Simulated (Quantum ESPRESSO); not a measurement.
# Magnetic state of FePt3 (Isoferroplatinum) from several starts

Aim: find out which collinear order of FePt3 (Isoferroplatinum) costs least.

Method: PBEsol; plane waves with GBRV 1.5 PBEsol potentials, no spin-orbit coupling, in Quantum ESPRESSO 7.5.

**1. The structure**

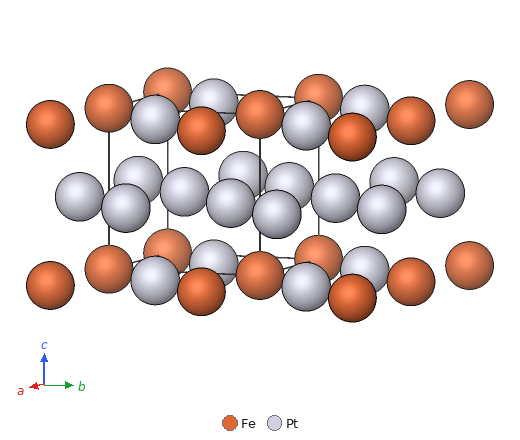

The cell as given, slightly off an axis (iron orange, platinum light grey). 2×2×1 cells are drawn. Some periodic images of atoms are drawn too.

As a file:

```cif
data_structure
_symmetry_space_group_name_H-M 'Pm-3m'
_symmetry_Int_Tables_number 221
_cell_length_a 3.8640
_cell_length_b 3.8640
_cell_length_c 3.8640
_cell_angle_alpha 90.000
_cell_angle_beta 90.000
_cell_angle_gamma 90.000
_cell_volume 57.69
loop_
_atom_site_label
_atom_site_type_symbol
_atom_site_symmetry_multiplicity
_atom_site_Wyckoff_symbol
_atom_site_fract_x
_atom_site_fract_y
_atom_site_fract_z
_atom_site_occupancy
Fe1 Fe 1 a 0.00000 0.00000 0.00000 1
Pt1 Pt 3 c 0.00000 0.50000 0.50000 1
```

The cell comes from the Crystallography Open Database.

**2. Run 1, typed as ferro +**

The signs are those of the starting moments on the seeded atoms, the atoms that are given a moment.

File pw.in:

```
&CONTROL
  calculation = 'scf'
  prefix = 'pwscf'
  outdir = './tmp'
  pseudo_dir = './pseudo'
  disk_io = 'nowf'
/
&SYSTEM
  ibrav = 0
  nat = 4
  ntyp = 2
  ecutwfc = 40
  ecutrho = 280
  nbnd = 43
  occupations = 'smearing'
  smearing = 'fd'
  degauss = 0.00734986
  nspin = 2
  starting_magnetization(1) = 0.175
  starting_magnetization(2) = 0
/
&ELECTRONS
  conv_thr = 8d-09
  electron_maxstep = 150
  mixing_beta = 0.3
/
ATOMIC_SPECIES
Fe     55.8450 fe_pbesol_v1.5.uspp.F.UPF
Pt    195.0840 pt_pbesol_v1.4.uspp.F.UPF
CELL_PARAMETERS angstrom
   3.8640000000    0.0000000000    0.0000000000
   0.0000000000    3.8640000000    0.0000000000
   0.0000000000    0.0000000000    3.8640000000
ATOMIC_POSITIONS crystal
Fe      0.0000000000    0.0000000000    0.0000000000
Pt      0.0000000000    0.5000000000    0.5000000000
Pt      0.5000000000    0.0000000000    0.5000000000
Pt      0.5000000000    0.5000000000    0.0000000000
K_POINTS automatic
8 8 8 0 0 0
```

Run with:

```bash
> OMP_NUM_THREADS=1 mpirun -n 4 pw.x -nk 4 -in pw.in > pw.out
```

Log:

```text
Program PWSCF v.7.5 starts

     Message from routine setup:
     using ibrav=0 with symmetry is DISCOURAGED, use correct ibrav instead

     K-points division:     npool     =       4
     Subspace diagonalization in iterative solution of the eigenvalue problem:

     G-vector sticks info
     --------------------
     sticks:   dense  smooth     PW     G-vecs:    dense   smooth      PW
     Sum        1201     673    213                31031    13301    2325

     Using Slab Decomposition

     bravais-lattice index     =            0
     lattice parameter (alat)  =       7.3019  a.u.
     unit-cell volume          =     389.3211 (a.u.)^3
     number of atoms/cell      =            4
     number of atomic types    =            2
     number of electrons       =        64.00
     number of Kohn-Sham states=           43
     kinetic-energy cutoff     =      40.0000  Ry
     charge density cutoff     =     280.0000  Ry
     scf convergence threshold =      8.0E-09
     mixing beta               =       0.3000
     number of iterations used =            8  plain     mixing
     Exchange-correlation= SLA  PW   PSX  PSC
                           (   1   4  10   8   0   0   0)

     celldm(1)=   7.301902  celldm(2)=   0.000000  celldm(3)=   0.000000
     celldm(4)=   0.000000  celldm(5)=   0.000000  celldm(6)=   0.000000

     crystal axes: (cart. coord. in units of alat)
               a(1) = (   1.000000   0.000000   0.000000 )
               a(2) = (   0.000000   1.000000   0.000000 )
               a(3) = (   0.000000   0.000000   1.000000 )

     reciprocal axes: (cart. coord. in units 2 pi/alat)
               b(1) = (  1.000000  0.000000  0.000000 )
               b(2) = (  0.000000  1.000000  0.000000 )
               b(3) = (  0.000000  0.000000  1.000000 )

     PseudoPot. # 1 for Fe read from file:
     fe_pbesol_v1.5.uspp.F.UPF
     Pseudo is Ultrasoft + core correction, Zval = 16.0
     Generated by new atomic code, or converted to UPF format
     Using radial grid of  861 points,  6 beta functions with:
                l(1) =   0
                l(2) =   0
                l(3) =   1
                l(4) =   1
                l(5) =   2
                l(6) =   2
     Q(r) pseudized with  8 coefficients,  rinner =    1.000   1.000   1.000
                                                       1.000   1.000

     PseudoPot. # 2 for Pt read from file:
     pt_pbesol_v1.4.uspp.F.UPF
     Pseudo is Ultrasoft + core correction, Zval = 16.0
     Generated by new atomic code, or converted to UPF format
     Using radial grid of  985 points,  6 beta functions with:
                l(1) =   0
                l(2) =   0
                l(3) =   1
                l(4) =   1
                l(5) =   2
                l(6) =   2
     Q(r) pseudized with  8 coefficients,  rinner =    1.300   1.300   1.300
                                                       1.300   1.300

     atomic species   valence    mass     pseudopotential
     Fe               16.00    55.84500     Fe( 1.00)
     Pt               16.00   195.08400     Pt( 1.00)

     Starting magnetic structure
     atomic species   magnetization
     Fe              0.175
     Pt              0.000

     48 Sym. Ops., with inversion, found

   Cartesian axes

     site n.     atom                  positions (alat units)
         1        Fe     tau(   1) = (   0.0000000   0.0000000   0.0000000  )
         2        Pt     tau(   2) = (   0.0000000   0.5000000   0.5000000  )
         3        Pt     tau(   3) = (   0.5000000   0.0000000   0.5000000  )
         4        Pt     tau(   4) = (   0.5000000   0.5000000   0.0000000  )

     number of k points=    35  Fermi-Dirac smearing, width (Ry)=  0.0073
                       cart. coord. in units 2pi/alat
        k(    1) = (   0.0000000   0.0000000   0.0000000), wk =   0.0019531
        k(    2) = (   0.0000000   0.0000000   0.1250000), wk =   0.0117188
        k(    3) = (   0.0000000   0.0000000   0.2500000), wk =   0.0117188
        k(    4) = (   0.0000000   0.0000000   0.3750000), wk =   0.0117188
        k(    5) = (   0.0000000   0.0000000  -0.5000000), wk =   0.0058594
        [... 30 further k-points ...]

     Dense  grid:    31031 G-vectors     FFT dimensions: (  40,  40,  40)

     Smooth grid:    13301 G-vectors     FFT dimensions: (  30,  30,  30)

     Check: negative core charge=   -0.000015
     Generating pointlists ...
     new r_m :   0.2917 (alat units)  2.1298 (a.u.) for type    1
     new r_m :   0.2917 (alat units)  2.1298 (a.u.) for type    2

     Initial potential from superposition of free atoms

     starting charge      61.5000, renormalised to      64.0000

     negative rho (up, down):  2.752E-01 2.753E-01
     Starting wfcs are   49 randomized atomic wfcs

     Self-consistent Calculation

     iteration #  1     ecut=    40.00 Ry     beta= 0.30
     Davidson diagonalization with overlap
     ethr =  1.00E-02,  avg # of iterations =  3.3

     negative rho (up, down):  2.585E-01 2.580E-01

     total energy              =    -877.57945786 Ry
     estimated scf accuracy    <      14.45635191 Ry

     total magnetization       =     0.87 Bohr mag/cell
     absolute magnetization    =     0.92 Bohr mag/cell

     iteration #  2     ecut=    40.00 Ry     beta= 0.30
     Davidson diagonalization with overlap
     ethr =  1.00E-02,  avg # of iterations =  2.3

     negative rho (up, down):  2.586E-01 2.582E-01

     total energy              =    -880.45849680 Ry
     estimated scf accuracy    <      31.76748589 Ry

     total magnetization       =     0.11 Bohr mag/cell
     absolute magnetization    =     0.13 Bohr mag/cell

     iteration #  3     ecut=    40.00 Ry     beta= 0.30
     Davidson diagonalization with overlap
     ethr =  1.00E-02,  avg # of iterations =  2.7

     negative rho (up, down):  2.549E-01 2.523E-01

     total energy              =    -881.57758846 Ry
     estimated scf accuracy    <       1.16868600 Ry

     total magnetization       =     3.57 Bohr mag/cell
     absolute magnetization    =     3.60 Bohr mag/cell

     [... further iterations left out ...]

     iteration # 14     ecut=    40.00 Ry     beta= 0.30
     Davidson diagonalization with overlap
     ethr =  4.04E-08,  avg # of iterations =  1.0

     negative rho (up, down):  2.537E-01 2.450E-01

     total energy              =    -881.91542555 Ry
     estimated scf accuracy    <       0.00000518 Ry

     total magnetization       =     4.19 Bohr mag/cell
     absolute magnetization    =     4.37 Bohr mag/cell

     iteration # 15     ecut=    40.00 Ry     beta= 0.30
     Davidson diagonalization with overlap
     ethr =  8.09E-09,  avg # of iterations =  1.0

     negative rho (up, down):  2.538E-01 2.450E-01

     total energy              =    -881.91542582 Ry
     estimated scf accuracy    <       0.00000033 Ry

     total magnetization       =     4.19 Bohr mag/cell
     absolute magnetization    =     4.37 Bohr mag/cell

     iteration # 16     ecut=    40.00 Ry     beta= 0.30
     Davidson diagonalization with overlap
     ethr =  5.23E-10,  avg # of iterations =  1.9

     negative rho (up, down):  2.538E-01 2.450E-01

     total energy              =    -881.91542588 Ry
     estimated scf accuracy    <       0.00000004 Ry

     total magnetization       =     4.19 Bohr mag/cell
     absolute magnetization    =     4.37 Bohr mag/cell

     iteration # 17     ecut=    40.00 Ry     beta= 0.30
     Davidson diagonalization with overlap
     ethr =  6.29E-11,  avg # of iterations =  2.1

     negative rho (up, down):  2.538E-01 2.450E-01

     Magnetic moment per site  (integrated on atomic sphere of radius R)
     atom   1 (R=0.292)  charge= 14.7501  magn=  3.2546
     atom   2 (R=0.292)  charge= 13.9678  magn=  0.3279
     atom   3 (R=0.292)  charge= 13.9678  magn=  0.3279
     atom   4 (R=0.292)  charge= 13.9678  magn=  0.3279

     End of self-consistent calculation

     [... lines left out ...]
     the Fermi energy is    21.4301 ev

!    total energy              =    -881.91542589 Ry
     estimated scf accuracy    <          2.7E-09 Ry
     smearing contrib. (-TS)   =      -0.01058322 Ry
     internal energy E=F+TS    =    -881.90484267 Ry

     The total energy is F=E-TS. E is the sum of the following terms:
     one-electron contribution =    -184.35456195 Ry
     hartree contribution      =     144.44193655 Ry
     xc contribution           =    -199.02290222 Ry
     ewald contribution        =    -642.96931505 Ry

     total magnetization       =     4.19 Bohr mag/cell
     absolute magnetization    =     4.37 Bohr mag/cell

     convergence has been achieved in  17 iterations

=------------------------------------------------------------------------------=
   JOB DONE.
=------------------------------------------------------------------------------=
```

The job ended after 24 s (4 MPI ranks of Intel Xeon Platinum 8488C (Sapphire Rapids), shared host; peak memory 0.46 GiB).

Spin moment in the atom's sphere by atom:

| atom | spin moment in the atom's sphere (μB) |
| --- | --- |
| Fe1 | 3.25 |
| Pt2 | 0.33 |
| Pt3 | 0.33 |
| Pt4 | 0.33 |

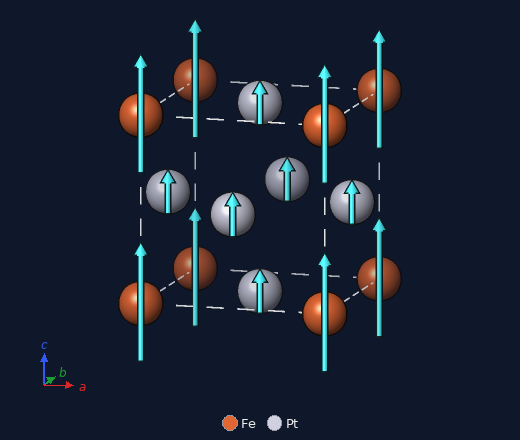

Spin moment in the atom's sphere as arrows, the longest 3.25 μB. Up and down stand for the sign. Arrows give size and sign along the axis of quantisation, drawn up and down the page. Each arrow also spans its atom, so small moments look longer than they are. Some periodic images of atoms are drawn too.

Read from the output:

| Property | Result |
| --- | --- |
| smearing term TS | 0.1440 eV |
| magnetization | 4.194 μB |
| absolute magnetization | 4.368 μB |
| final state | ferromagnetic |

**3. Run 2, typed as antiferro q=(0,1/2,1/2) +−**

The cell is doubled to 8 atoms to hold this order. The wavevector q is in fractions of the reciprocal vectors of the crystal's primitive cell, as the cells of these inputs are built from it; moments change sign between cells as cos(2π q·R).

File pw.in:

```
&CONTROL
  calculation = 'scf'
  prefix = 'pwscf'
  outdir = './tmp'
  pseudo_dir = './pseudo'
  disk_io = 'nowf'
/
&SYSTEM
  ibrav = 0
  nat = 8
  ntyp = 3
  ecutwfc = 40
  ecutrho = 280
  nbnd = 79
  occupations = 'smearing'
  smearing = 'fd'
  degauss = 0.00734986
  nspin = 2
  starting_magnetization(1) = 0.175
  starting_magnetization(2) = -0.175
  starting_magnetization(3) = 0
/
&ELECTRONS
  conv_thr = 1.6d-08
  electron_maxstep = 150
  mixing_beta = 0.3
/
ATOMIC_SPECIES
Fe1    55.8450 fe_pbesol_v1.5.uspp.F.UPF
Fe2    55.8450 fe_pbesol_v1.5.uspp.F.UPF
Pt    195.0840 pt_pbesol_v1.4.uspp.F.UPF
CELL_PARAMETERS angstrom
   3.8640000000    0.0000000000    0.0000000000
   0.0000000000    7.7280000000    0.0000000000
   0.0000000000    3.8640000000    3.8640000000
ATOMIC_POSITIONS crystal
Fe1     0.0000000000    0.0000000000    0.0000000000
Fe2     0.0000000000    0.5000000000    0.0000000000
Pt      0.0000000000    0.0000000000    0.5000000000
Pt      0.0000000000    0.5000000000    0.5000000000
Pt      0.5000000000    0.7500000000    0.5000000000
Pt      0.5000000000    0.2500000000    0.5000000000
Pt      0.5000000000    0.2500000000    0.0000000000
Pt      0.5000000000    0.7500000000    0.0000000000
K_POINTS automatic
8 4 8 0 0 0
```

Log:

```text
[banner, memory and clock lines left out]
Program PWSCF v.7.5 starts

     Message from routine setup:
     using ibrav=0 with symmetry is DISCOURAGED, use correct ibrav instead

     bravais-lattice index     =            0
     lattice parameter (alat)  =       7.3019  a.u.
     unit-cell volume          =     778.6422 (a.u.)^3
     number of atoms/cell      =            8
     number of atomic types    =            3
     number of electrons       =       128.00
     number of Kohn-Sham states=           79
     kinetic-energy cutoff     =      40.0000  Ry
     charge density cutoff     =     280.0000  Ry
     scf convergence threshold =      1.6E-08
     mixing beta               =       0.3000
     number of iterations used =            8  plain     mixing
     Exchange-correlation= SLA  PW   PSX  PSC
                           (   1   4  10   8   0   0   0)

     celldm(1)=   7.301902  celldm(2)=   0.000000  celldm(3)=   0.000000
     celldm(4)=   0.000000  celldm(5)=   0.000000  celldm(6)=   0.000000

     crystal axes: (cart. coord. in units of alat)
               a(1) = (   1.000000   0.000000   0.000000 )
               a(2) = (   0.000000   2.000000   0.000000 )
               a(3) = (   0.000000   1.000000   1.000000 )

     reciprocal axes: (cart. coord. in units 2 pi/alat)
               b(1) = (  1.000000  0.000000  0.000000 )
               b(2) = (  0.000000  0.500000 -0.500000 )
               b(3) = (  0.000000  0.000000  1.000000 )

     PseudoPot. # 1 for Fe read from file:
     fe_pbesol_v1.5.uspp.F.UPF
     Pseudo is Ultrasoft + core correction, Zval = 16.0

     PseudoPot. # 2 for Fe read from file:
     fe_pbesol_v1.5.uspp.F.UPF
     Pseudo is Ultrasoft + core correction, Zval = 16.0

     PseudoPot. # 3 for Pt read from file:
     pt_pbesol_v1.4.uspp.F.UPF
     Pseudo is Ultrasoft + core correction, Zval = 16.0

     atomic species   valence    mass     pseudopotential
     Fe1              16.00    55.84500     Fe( 1.00)
     Fe2              16.00    55.84500     Fe( 1.00)
     Pt               16.00   195.08400     Pt( 1.00)

     Starting magnetic structure
     atomic species   magnetization
     Fe1             0.175
     Fe2            -0.175
     Pt              0.000

     16 Sym. Ops., with inversion, found

   Cartesian axes

     site n.     atom                  positions (alat units)
         1        Fe1    tau(   1) = (   0.0000000   0.0000000   0.0000000  )
         2        Fe2    tau(   2) = (   0.0000000   1.0000000   0.0000000  )
         3        Pt     tau(   3) = (   0.0000000   0.5000000   0.5000000  )
         4        Pt     tau(   4) = (   0.0000000   1.5000000   0.5000000  )
         5        Pt     tau(   5) = (   0.5000000   2.0000000   0.5000000  )
         6        Pt     tau(   6) = (   0.5000000   1.0000000   0.5000000  )
         7        Pt     tau(   7) = (   0.5000000   0.5000000   0.0000000  )
         8        Pt     tau(   8) = (   0.5000000   1.5000000   0.0000000  )

     number of k points=    45  Fermi-Dirac smearing, width (Ry)=  0.0073
                       cart. coord. in units 2pi/alat
        k(    1) = (   0.0000000   0.0000000   0.0000000), wk =   0.0039062
        k(    2) = (   0.0000000   0.0000000   0.1250000), wk =   0.0156250
        k(    3) = (   0.0000000   0.0000000   0.2500000), wk =   0.0156250
        k(    4) = (   0.0000000   0.0000000   0.3750000), wk =   0.0156250
        k(    5) = (   0.0000000   0.0000000  -0.5000000), wk =   0.0039062
        [... 40 further k-points ...]

     Dense  grid:    61719 G-vectors     FFT dimensions: (  40,  80,  60)

     Smooth grid:    26573 G-vectors     FFT dimensions: (  30,  60,  45)

     Check: negative core charge=   -0.000014
     Generating pointlists ...
     new r_m :   0.2917 (alat units)  2.1298 (a.u.) for type    1
     new r_m :   0.2917 (alat units)  2.1298 (a.u.) for type    2
     new r_m :   0.2917 (alat units)  2.1298 (a.u.) for type    3

     Initial potential from superposition of free atoms

     starting charge     122.9999, renormalised to     128.0000

     negative rho (up, down):  5.660E-01 5.660E-01
     Starting wfcs are   98 randomized atomic wfcs

     Self-consistent Calculation

     iteration #  1     ecut=    40.00 Ry     beta= 0.30
     Davidson diagonalization with overlap
     ethr =  1.00E-02,  avg # of iterations =  2.0

     negative rho (up, down):  5.317E-01 5.317E-01

     total energy              =   -1755.06362361 Ry
     estimated scf accuracy    <      29.09234359 Ry

     total magnetization       =     0.00 Bohr mag/cell
     absolute magnetization    =     1.10 Bohr mag/cell

     iteration #  2     ecut=    40.00 Ry     beta= 0.30
     Davidson diagonalization with overlap
     ethr =  1.00E-02,  avg # of iterations =  3.6

     negative rho (up, down):  5.321E-01 5.321E-01

     total energy              =   -1761.02078442 Ry
     estimated scf accuracy    <      63.58386329 Ry

     total magnetization       =    -0.00 Bohr mag/cell
     absolute magnetization    =     0.23 Bohr mag/cell

     [... further iterations left out ...]

     iteration # 19     ecut=    40.00 Ry     beta= 0.30
     Davidson diagonalization with overlap
     ethr =  1.00E-09,  avg # of iterations =  1.0

     negative rho (up, down):  5.145E-01 5.145E-01

     total energy              =   -1763.84358298 Ry
     estimated scf accuracy    <       0.00000004 Ry

     total magnetization       =    -0.00 Bohr mag/cell
     absolute magnetization    =     7.11 Bohr mag/cell

     iteration # 20     ecut=    40.00 Ry     beta= 0.30
     Davidson diagonalization with overlap
     ethr =  2.92E-11,  avg # of iterations =  2.0

     negative rho (up, down):  5.145E-01 5.145E-01

     Magnetic moment per site  (integrated on atomic sphere of radius R)
     atom   1 (R=0.292)  charge= 14.7497  magn=  3.2813
     atom   2 (R=0.292)  charge= 14.7498  magn= -3.2813
     atom   3 (R=0.292)  charge= 13.9681  magn= -0.0000
     atom   4 (R=0.292)  charge= 13.9681  magn= -0.0000
     atom   5 (R=0.292)  charge= 13.9626  magn= -0.0000
     atom   6 (R=0.292)  charge= 13.9626  magn= -0.0000
     atom   7 (R=0.292)  charge= 13.9626  magn= -0.0000
     atom   8 (R=0.292)  charge= 13.9626  magn= -0.0000

     End of self-consistent calculation

     [... lines left out ...]
     the Fermi energy is    21.3746 ev

!    total energy              =   -1763.84358299 Ry
     estimated scf accuracy    <          9.3E-09 Ry
     smearing contrib. (-TS)   =      -0.01597013 Ry
     internal energy E=F+TS    =   -1763.82761286 Ry

     The total energy is F=E-TS. E is the sum of the following terms:
     one-electron contribution =    -368.56917065 Ry
     hartree contribution      =     288.69035749 Ry
     xc contribution           =    -398.01016959 Ry
     ewald contribution        =   -1285.93863010 Ry

     total magnetization       =    -0.00 Bohr mag/cell
     absolute magnetization    =     7.11 Bohr mag/cell

     convergence has been achieved in  20 iterations
```

Wall time 3 min (4 MPI ranks); peak memory 0.99 GiB.

Spin moment in the atom's sphere by atom:

| atom | spin moment in the atom's sphere (μB) |
| --- | --- |
| Fe1 | 3.28 |
| Fe2 | -3.28 |
| Pt3 | 0.00 |
| Pt4 | 0.00 |
| Pt5 | 0.00 |
| Pt6 | 0.00 |
| Pt7 | 0.00 |
| Pt8 | 0.00 |

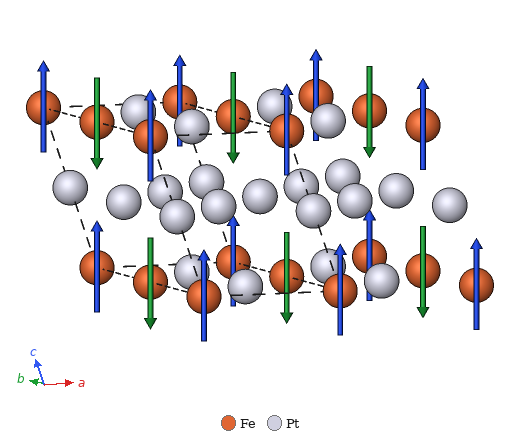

Spin moment in the atom's sphere as arrows, the longest 3.28 μB. Up and down stand for the sign. Arrows give size and sign along the axis of quantisation, drawn up and down the page. The two directions have two colours. 2×1×1 cells are drawn. Some periodic images of atoms are drawn too.

Read from the output:

| Item | Value |
| --- | --- |
| smearing term TS | 0.2173 eV |
| magnetization | 0 μB |
| absolute magnetization | 7.106 μB |
| final state | antiferromagnetic |

(Part 1 of 2 ends here.)

[Logs and program files are shortened in this print: banners, set-up blocks, solver, clock and traceback lines can be left out without a mark of their own.]

[Logs are printed without paths, hosts, clocks, repeated set-up lines and the standing remarks that a program may print on its own settings, such as how far it seeks lower states.]

[Hosts, paths, dates, database ids (printed as entryN), source tags and the programs' standing remarks are cut or masked in the printed files.]

[Where a cell is said to come from a database of computed structures, the database is the Materials Project.]
